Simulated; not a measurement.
# Cost against accuracy in the optics of NiSe2 (model structure)

Settings are changed, step by step, from a base run on NiSe2 (model structure). The structure is a model built here, which may or may not match a known phase.

Method: DFT, PBE, plane-wave PAW, default files, scalar-relativistic, independent-particle optical response without local fields.

## 1. Set-up

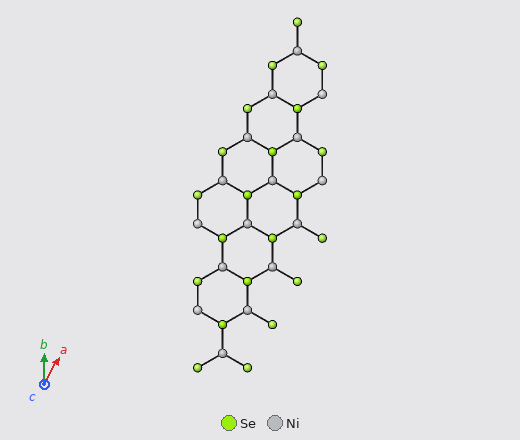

Start, viewed from above; selenium green, nickel light grey. 3×2×1 cells are drawn. Some periodic images of atoms are drawn too.

The cell holds 3 atoms: 2 Se and 1 Ni. Cell: a = 3.801 Å, b = 6.583 Å, c = 28.433 Å, α = 90.0°, β = 90.0°, γ = 30.0°. All S replaced by Se in a single layer of NiS2. Vacuum lies along c. The height across the vacuum is the one that the program set for its solve, not the one typed.

## 2. Relaxation

The structure was built or cut out here, so it is relaxed before any spectrum is computed.

This step: DFT, PBE, plane-wave PAW, default files, scalar-relativistic, relaxation.

The input, input.yaml:

```yaml
crystal:
  lattice:
    - [3.80050652, 0.0, 0.0]
    - [5.70075977, 3.29133519, 0.0]
    - [0.0, 0.0, 18.1434411]
  atoms:
    - { symbol: Se, position: [0.0, 0.33333333, 0.56384437] }
    - { symbol: Se, position: [0.0, 0.33333333, 0.43615563] }
    - { symbol: Ni, position: [0.0, 0.0, 0.5], spin: 1.0 }
  periodic: [true, true, false]
magnetization:
  spin_polarized: true
kpoints:
  mp_grid: { grid: [14, 14, 1] }
scf:
  occupations: { method: fermi_dirac, width: 0.05 }
hamiltonian:
  xc: pbe
  pseudopotentials: { kind: paw }
output:
  forces: true
  stress: true
relax:
  f_tol: 0.02
  max_steps: 50
  cell: {}
```

Run with:

```bash
dft run input.yaml --threads 4 --pin off --max-ram 8192MiB --backend cpu --events-out ev --progress --plain --runs-dir out
```

Numbers of over 12 decimals in the logs are rounded to 6 here.

Log:

```text
[...]
cell:  # Å, volume = 304.8958 Å³
    - [3.518810, 5.345565156877404e-9, 0]
    - [5.278215, 3.047379, 0]
    - [0, 0, 28.433426]
  atoms:
    - { symbol: Se, position: [1.1102230246251565e-16, 0.333333, 0.364822] }
    - { symbol: Se, position: [1.1102230246251565e-16, 0.333333, 0.273280] }
    - { symbol: Ni, position: [0, -1.233581139391486e-16, 0.319051] }
[key lines of the parts left out:]
SCF converged after 11 iterations
Magnetization: 0.0000 μB (25.0000 up, 25.0000 down)
Free energy (F): -16778.130076 eV
Fermi energy:    -4.326328 eV
P = ½ c Tr σ = 0.0190 N/m
```

The job ended after 30 s (4 threads of AMD EPYC 9R45, shared host; peak memory 1 GiB).

With the open boundary the program solves in a cell lengthened to 28.4 Å along the normal; volumes below are of that cell.

Step by step:

| step | energy less that of the first step (eV) | largest force component (eV/Å) | volume (Å³) |
| --- | --- | --- | --- |
| 1 | 0.0000 | 0.7214 | 355.67 |
| 2 | -0.0844 | 0.3094 | 343.13 |
| 3 | -0.1406 | 0.7416 | 310.60 |
| 4 | -0.1799 | 0.0671 | 311.81 |
| 5 | -0.1840 | 0.0129 | 306.40 |
| 6 | -0.1842 | 0.0021 | 304.90 |
| 7* | -0.1827 | 0.0019 | 304.90 |

Relaxation steps marked * repeat the geometry before them on a plane-wave basis chosen anew for their cell, so energy and pressure can jump there.

Forces are held to the 12 operations that the run works with; a distortion that breaks them can't arise in this run.

| cell as run | before | after | change |
| --- | --- | --- | --- |
| a (Å) | 3.801 | 3.519 | -7.4 % |
| b (Å) | 6.583 | 6.095 | -7.4 % |

The atoms that moved most (Å, along periodic axes as changes of fractional coordinates times the final cell, across vacuum about the mean position):

| atom | dx | dy | dz | length |
| --- | --- | --- | --- | --- |
| Se2 | 0.000 | 0.000 | -0.143 | 0.143 |
| Se1 | 0.000 | 0.000 | 0.143 | 0.143 |

Final coordinates:

```xyz
3
Lattice="3.5188 0.0000 0.0000 5.2782 3.0474 0.0000 0.0000 0.0000 28.4334" Properties=species:S:1:pos:R:3
Se    1.7594    1.0158   10.3731
Se    1.7594    1.0158    7.7703
Ni    0.0000    0.0000    9.0717
```

The relaxation ends with a largest force component of 0.0019 eV/Å. No moment survives the cycle: this start ends non-magnetic.

## 3. Spectrum

The spectrum is a sum over vertical transitions between filled and empty bands at the fixed density, so many empty bands are needed.

This step: DFT, PBE, plane-wave PAW, default files, scalar-relativistic, independent-particle optical response without local fields.

The input, input.yaml:

```yaml
crystal:
  lattice:
    - [3.5188097877, 5.3e-09, 0.0]
    - [5.278214677, 3.0473786753, 0.0]
    - [0.0, 0.0, 17.6]
  atoms:
    - { symbol: Se, position: [0.0, 0.3333333333, 0.5739444732] }
    - { symbol: Se, position: [0.0, 0.3333333333, 0.4260555268] }
    - { symbol: Ni, position: [0.0, 0.0, 0.5] }
kpoints:
  mp_grid: { grid: [20, 20, 1] }
scf:
  occupations: { method: fermi_dirac, width: 0.05 }
hamiltonian:
  xc: pbe
  pseudopotentials: { kind: paw }
output:
  optics:
    e_range: [0, 20]
    de: 0.05
    sigma: 0.1
    drude_damping: 0.03
    nscf_kmesh: { grid: [36, 36, 1] }
    bands: { spectra_wanted_up_to: 20 }
```

Log:

```text
[...]
Crystal: 3 atoms, lattice volume = 188.727 Å³
Basis set: ecut = 420 eV, 3665 PW (Γ)
Bands: 30, of which v1, the nominal top of the filled ones, is band 25 counted from 1 (24 counted from 0)
[...]
k-points: 44 of 400 (time reversal used)
[...]
SCF 1 converged in 11 iterations: F = -16778.128564 eV  dr2 = 8.35e-12
[...]
SCF converged after 11 iterations
Free energy (F): -16778.128564 eV
[...]
Fermi energy:    0.412172 eV
[...]
(head of the table of spectra)
# intraband_term = drude
# n_periodic_directions = 2
# eps1_interband_at_0(xx yy zz xy xz yz) = 12.655787 12.655787 4.355865 -0.000000 0.000000 0.000000
# eps1_interband_at_0_completed(xx yy zz) = 12.677472 12.677472 4.377421
# k_sum = mesh_cells
# eps2_relative_error = 0.0012
# drude_weight_relative_error = 0.0057
# eps1_interband_at_0_relative_error = 0.0106
# f_sum_interband_n_eff(xx yy zz) = 17.221756 17.221756 18.091089
# f_sum_interband_n_eff_momentum_only(xx yy zz) = 14.882153 14.882153 15.586354
# fermi_ev = 0.411761
# fermi_mp_grid = 36 36 1
# fermi_mp_shift = 0 0 0
# occupation_method = fermi_dirac
# smearing_width_ev = 5e-2
# drude_damping_ev = 3e-2
# drude_plasma_energy_squared_ev2(xx yy zz xy xz yz) = 5.336760 5.336760 0.000000 0.000000 0.000000 0.000000
# drude_plasma_energy_ev(xx yy zz) = 2.310143 2.310143 0.000000
# f_sum_intraband_n_eff(xx yy zz) = 0.730463 0.730463 0.000000
# f_sum_n_eff(xx yy zz) = 17.952219 17.952219 18.091089 of n_electrons = 50.000000
```

Wall time 49 s (4 threads); peak memory 2.7 GiB; 3.2 min of CPU time.

Read-outs, printed or worked out from the files:

| Item | Value |
| --- | --- |
| strongest absorbance peak | 8.551 eV |
| peak absorbance | 15.51 % |
| bands summed | 97 |
| spectra valid up to | 28.35 eV |
| program's estimate of the k-sum error in Im epsilon | 0.12 % |
| electrons in the f-sum | 17.95 |

The absorbance of the free sheet, E ∥ x or y has structure finer than the step of the table below, so its rows give means over 1 eV, whole bins alone (the curve runs from 0.3 to 20 eV). Peaks (eV: height): 0.8: 10.0, 2.2: 12.0, 5.2: 11.9, 7.2: 11.5, 8.6: 15.5, 10.2: 10.4, 11.1: 11.4.

Absorbance of the free sheet, E ∥ x or y against photon energy; means over each step:

| photon energy (eV) | absorbance of the free sheet, E ∥ x or y (%) |
| --- | --- |
| 1 | 4.50 |
| 2 | 8.47 |
| 3 | 4.49 |
| 4 | 6.65 |
| 5 | 5.77 |
| 6 | 7.67 |
| 7 | 7.98 |
| 8 | 9.86 |
| 9 | 13.0 |
| 10 | 9.43 |
| 11 | 9.16 |
| 12 | 7.20 |
| 13 | 7.13 |
| 14 | 6.15 |
| 15 | 4.53 |
| 16 | 3.91 |
| 17 | 3.11 |
| 18 | 2.40 |
| 19 | 2.34 |

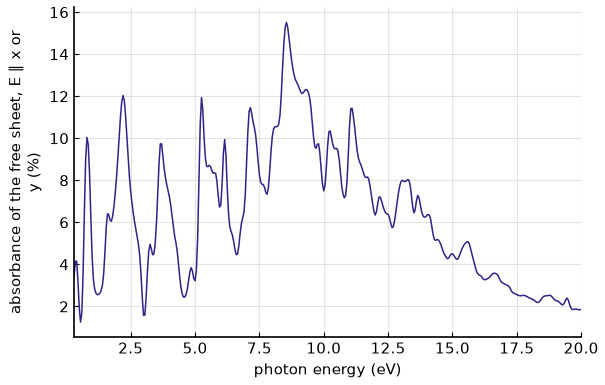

Absorbance of the free sheet, E ∥ x or y, plotted against photon energy.

## 4. Open boundary along the normal

Images of the sheet along the normal can still act on each other, so their distance or their coupling is changed.

input.yaml: that of step 3 with these lines changed.

```diff
@@ -9,2 +9,3 @@
     - { symbol: Ni, position: [0.0, 0.0, 0.5] }
+  periodic: [true, true, false]
 kpoints:
```

Log:

```text
[...]
Crystal: 3 atoms, lattice volume = 311.032 Å³
Basis set: ecut = 420 eV, 6067 PW (Γ)
Bands: 30, of which v1, the nominal top of the filled ones, is band 25 counted from 1 (24 counted from 0)
[...]
k-points: 44 of 400 (time reversal used)
[...]
SCF 1 converged in 11 iterations: F = -16778.128638 eV  dr2 = 7.28e-12
[...]
SCF converged after 11 iterations
Free energy (F): -16778.128638 eV
[...]
Fermi energy:    -4.326208 eV
[...]
(head of the table of spectra)
# intraband_term = drude
# n_periodic_directions = 2
[...]
# eps1_interband_at_0_completed(xx yy zz) = 8.086113 8.086113 3.049101
# k_sum = mesh_cells
# eps2_relative_error = 0.0011
# drude_weight_relative_error = 0.0052
# eps1_interband_at_0_relative_error = 0.0107
# f_sum_interband_n_eff(xx yy zz) = 17.346987 17.346987 18.210883
# f_sum_interband_n_eff_momentum_only(xx yy zz) = 14.936190 14.936190 15.652051
# fermi_ev = -4.326626
# fermi_mp_grid = 36 36 1
# fermi_mp_shift = 0 0 0
# occupation_method = fermi_dirac
# smearing_width_ev = 5e-2
# drude_damping_ev = 3e-2
[...]
# drude_plasma_energy_ev(xx yy zz) = 1.799564 1.799564 0.000000
# f_sum_intraband_n_eff(xx yy zz) = 0.730509 0.730509 0.000000
# f_sum_n_eff(xx yy zz) = 18.077496 18.077496 18.210883 of n_electrons = 50.000000
```

The job ended after 2.4 min (4 threads; peak memory 4.1 GiB; 7.9 min of CPU time).

Read-outs, printed or worked out from the files:

| Property | Result |
| --- | --- |
| strongest absorbance peak | 8.573 eV |
| peak absorbance | 16.00 % |
| bands summed | 129 |
| spectra valid up to | 28.81 eV |
| program's estimate of the k-sum error in Im epsilon | 0.11 % |
| electrons in the f-sum | 18.08 |

The absorbance of the free sheet has structure finer than the step of the table below, so its rows give means over 1 eV, whole bins alone (the curve runs from 0.3 to 20 eV). Peaks (eV: height): base run 0.8: 10.0, 2.2: 12.0, 5.2: 11.9, 7.2: 11.5, 8.6: 15.5, 10.2: 10.4, 11.1: 11.4; open boundary along the normal 0.8: 10.0, 2.2: 12.0, 5.2: 11.9, 7.2: 11.4, 8.6: 15.9, 10.2: 10.5, 11.1: 11.3.

The runs together. The absorbance of the free sheet by photon energy; means over each step:

| photon energy (eV) | base run (%) | open boundary along the normal (%) |
| --- | --- | --- |
| 1 | 4.50 | 4.50 |
| 2 | 8.47 | 8.47 |
| 3 | 4.49 | 4.49 |
| 4 | 6.65 | 6.65 |
| 5 | 5.77 | 5.76 |
| 6 | 7.67 | 7.70 |
| 7 | 7.98 | 8.00 |
| 8 | 9.86 | 9.74 |
| 9 | 13.0 | 13.1 |
| 10 | 9.43 | 9.38 |
| 11 | 9.16 | 9.16 |
| 12 | 7.20 | 7.29 |
| 13 | 7.13 | 7.03 |
| 14 | 6.15 | 6.15 |
| 15 | 4.53 | 4.64 |
| 16 | 3.91 | 3.92 |
| 17 | 3.11 | 3.10 |
| 18 | 2.40 | 2.39 |
| 19 | 2.34 | 2.26 |

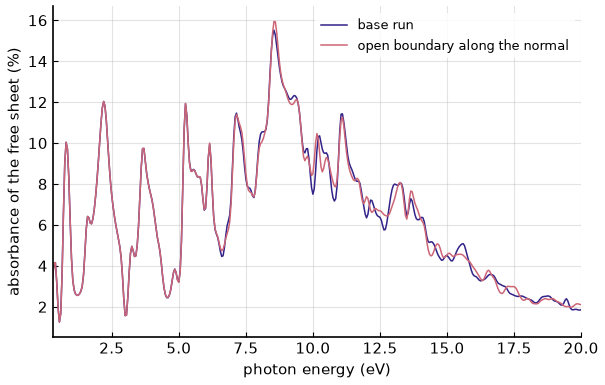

Absorbance of the free sheet against photon energy.

The strongest peak goes from 8.55 to 8.57 eV, at 3.0 times the base run's time.

## 5. Line width, 0.03 eV

The broadening is typed; it stands in for lifetimes and for the finite mesh, and it sets peak heights.

input.yaml: that of step 4 with these lines changed.

```diff
@@ -9,3 +9,2 @@
     - { symbol: Ni, position: [0.0, 0.0, 0.5] }
-  periodic: [true, true, false]
 kpoints:
@@ -21,3 +20,3 @@
     de: 0.05
-    sigma: 0.1
+    sigma: 0.03
     drude_damping: 0.03
```

Log:

```text
[...]
Crystal: 3 atoms, lattice volume = 188.727 Å³
Basis set: ecut = 420 eV, 3665 PW (Γ)
Bands: 30, of which v1, the nominal top of the filled ones, is band 25 counted from 1 (24 counted from 0)
[...]
k-points: 44 of 400 (time reversal used)
[...]
SCF 1 converged in 11 iterations: F = -16778.128564 eV  dr2 = 8.35e-12
[...]
SCF converged after 11 iterations
Free energy (F): -16778.128564 eV
[...]
Fermi energy:    0.412172 eV
[...]
(head of the table of spectra)
# intraband_term = drude
# n_periodic_directions = 2
[...]
# eps1_interband_at_0_completed(xx yy zz) = 12.471061 12.471061 4.373567
# k_sum = mesh_cells
# eps2_relative_error = 0.0033
# drude_weight_relative_error = 0.0057
# eps1_interband_at_0_relative_error = 0.0126
# f_sum_interband_n_eff(xx yy zz) = 17.177493 17.177493 18.051068
# f_sum_interband_n_eff_momentum_only(xx yy zz) = 14.861711 14.861711 15.567742
# fermi_ev = 0.411759
# fermi_mp_grid = 36 36 1
# fermi_mp_shift = 0 0 0
# occupation_method = fermi_dirac
# smearing_width_ev = 5e-2
# drude_damping_ev = 3e-2
[...]
# drude_plasma_energy_ev(xx yy zz) = 2.310215 2.310215 0.000000
# f_sum_intraband_n_eff(xx yy zz) = 0.730508 0.730508 0.000000
# f_sum_n_eff(xx yy zz) = 17.908002 17.908002 18.051068 of n_electrons = 50.000000
```

Elapsed: 67 s, on 4 threads; peak memory 2.9 GiB.

Numbers from this step:

```
strongest absorbance peak                           : 8.551 eV
peak absorbance                                     : 16.90 %
bands summed                                        : 96
spectra valid up to                                 : 28.28 eV
program's estimate of the k-sum error in Im epsilon : 0.33 %
electrons in the f-sum                              : 17.91
```

The absorbance of the free sheet has structure finer than the step of the table below, so its rows give means over 1 eV, whole bins alone (the curve runs from 0.3 to 20 eV). Peaks (eV: height): base run 0.8: 10.0, 2.2: 12.0, 5.2: 11.9, 7.2: 11.5, 8.6: 15.5, 10.2: 10.4, 11.1: 11.4; line width, 0.03 eV 0.8: 12.8, 2.2: 12.6, 5.2: 15.4, 6.2: 14.2, 7.1: 12.4, 8.6: 16.9, 11.1: 12.8.

The runs together. Table of absorbance of the free sheet by photon energy; means over each step:

| photon energy (eV) | base run (%) | line width, 0.03 eV (%) |
| --- | --- | --- |
| 1 | 4.50 | 4.32 |
| 2 | 8.47 | 8.56 |
| 3 | 4.49 | 4.39 |
| 4 | 6.65 | 6.69 |
| 5 | 5.77 | 5.70 |
| 6 | 7.67 | 7.67 |
| 7 | 7.98 | 7.97 |
| 8 | 9.86 | 9.80 |
| 9 | 13.0 | 13.1 |
| 10 | 9.43 | 9.38 |
| 11 | 9.16 | 9.16 |
| 12 | 7.20 | 7.19 |
| 13 | 7.13 | 7.14 |
| 14 | 6.15 | 6.14 |
| 15 | 4.53 | 4.52 |
| 16 | 3.91 | 3.90 |
| 17 | 3.11 | 3.12 |
| 18 | 2.40 | 2.39 |
| 19 | 2.34 | 2.36 |

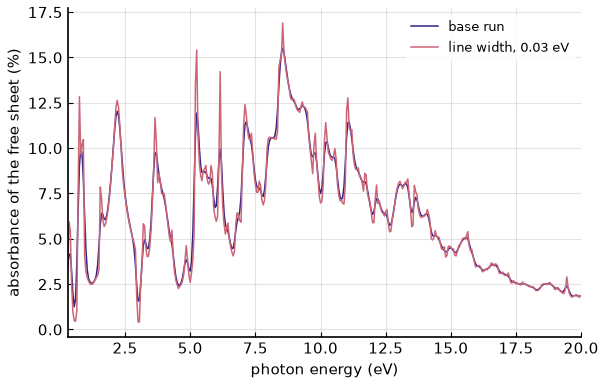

Absorbance of the free sheet against photon energy.

The strongest peak stays at 8.55 eV, at 1.4 times the base run's time.

## 6. One more variant

In this try the input is made faulty on purpose, to show what that does.

input.yaml: that of step 5 with these lines changed.

```diff
@@ -13,2 +13,3 @@
   occupations: { method: fermi_dirac, width: 0.05 }
+  max_iter: 60
 hamiltonian:
@@ -20,3 +21,3 @@
     de: 0.05
-    sigma: 0.03
+    sigma: "0.1 nm"
     drude_damping: 0.03
```

Log:

```text
Error: YAML parse error: error: line 22 column 12: expected [energy], got [length] (`nm`)
  --> <input>:22:12
   |
20 |     e_range: [0, 20]
21 |     de: 0.05
22 |     sigma: "0.1 nm"
   |            ^ expected [energy], got [length] (`nm`)
23 |     drude_damping: 0.03
24 |     nscf_kmesh: { grid: [36, 36, 1] }
   |
```

It took 0.02 s on 4 threads; peak memory 0.029 GiB.

The run ended with an error.

The program's message: “Error: YAML parse error: error: line 22 column 12: expected [energy], got [length] (`nm`)”

The change that led to it: output.optics.sigma = "0.1 nm".

The base run's input doesn't have this fault.

## 7. Biaxial strain, x +6.0 %, y +6.0 %

How does the response follow a deformation of the cell?

The input, input.yaml:

```yaml
crystal:
  lattice:
    - [3.729938375, 5.7e-09, 0.0]
    - [5.5949075576, 3.2302213958, 0.0]
    - [0.0, 0.0, 17.6]
  atoms:
    - { symbol: Se, position: [0.0, 0.3333333333, 0.5739444732] }
    - { symbol: Se, position: [0.0, 0.3333333333, 0.4260555268] }
    - { symbol: Ni, position: [0.0, 0.0, 0.5] }
kpoints:
  mp_grid: { grid: [18, 18, 1] }
scf:
  occupations: { method: fermi_dirac, width: 0.05 }
hamiltonian:
  xc: pbe
  pseudopotentials: { kind: paw }
output:
  optics:
    e_range: [0, 20]
    de: 0.05
    sigma: 0.1
    drude_damping: 0.03
    nscf_kmesh: { grid: [33, 33, 1] }
    bands: { spectra_wanted_up_to: 20 }
```

Log:

```text
[...]
Crystal: 3 atoms, lattice volume = 212.054 Å³
Basis set: ecut = 420 eV, 4139 PW (Γ)
Bands: 30, of which v1, the nominal top of the filled ones, is band 25 counted from 1 (24 counted from 0)
[...]
k-points: 37 of 324 (time reversal used)
[...]
SCF 1 converged in 11 iterations: F = -16777.934924 eV  dr2 = 5.90e-12
[...]
SCF converged after 11 iterations
Free energy (F): -16777.934924 eV
[...]
Fermi energy:    -0.099288 eV
[...]
(head of the table of spectra)
# intraband_term = drude
# n_periodic_directions = 2
[...]
# eps1_interband_at_0_completed(xx yy zz) = 21.831981 21.831981 4.321965
# k_sum = mesh_cells
# eps2_relative_error = 0.0010
# drude_weight_relative_error = 0.0068
# eps1_interband_at_0_relative_error = 0.0185
# f_sum_interband_n_eff(xx yy zz) = 17.309248 17.309248 17.887024
# f_sum_interband_n_eff_momentum_only(xx yy zz) = 15.101729 15.101729 15.633403
# fermi_ev = -0.098189
# fermi_mp_grid = 33 33 1
# fermi_mp_shift = 0 0 0
# occupation_method = fermi_dirac
# smearing_width_ev = 5e-2
# drude_damping_ev = 3e-2
[...]
# drude_plasma_energy_ev(xx yy zz) = 1.632658 1.632658 0.000000
# f_sum_intraband_n_eff(xx yy zz) = 0.409942 0.409942 0.000000
# f_sum_n_eff(xx yy zz) = 17.719190 17.719190 17.887024 of n_electrons = 50.000000
```

The job ended after 57 s (4 threads; peak memory 2.6 GiB).

Numbers from this step:

| Property | Result |
| --- | --- |
| strongest absorbance peak | 6.785 eV |
| peak absorbance | 13.00 % |
| bands summed | 104 |
| spectra valid up to | 28.75 eV |
| program's estimate of the k-sum error in Im epsilon | 0.1 % |
| electrons in the f-sum | 17.72 |

The atoms keep their fractional positions in the strained cell; they aren't relaxed.

(Part 1 of 2 ends here.)

[Logs are printed without paths, hosts, clocks, repeated set-up lines and the standing remarks that a program may print on its own settings, such as how far it seeks lower states.]

[Hosts, paths, dates, database ids (printed as entryN), source tags and the programs' standing remarks are cut or masked in the printed files.]
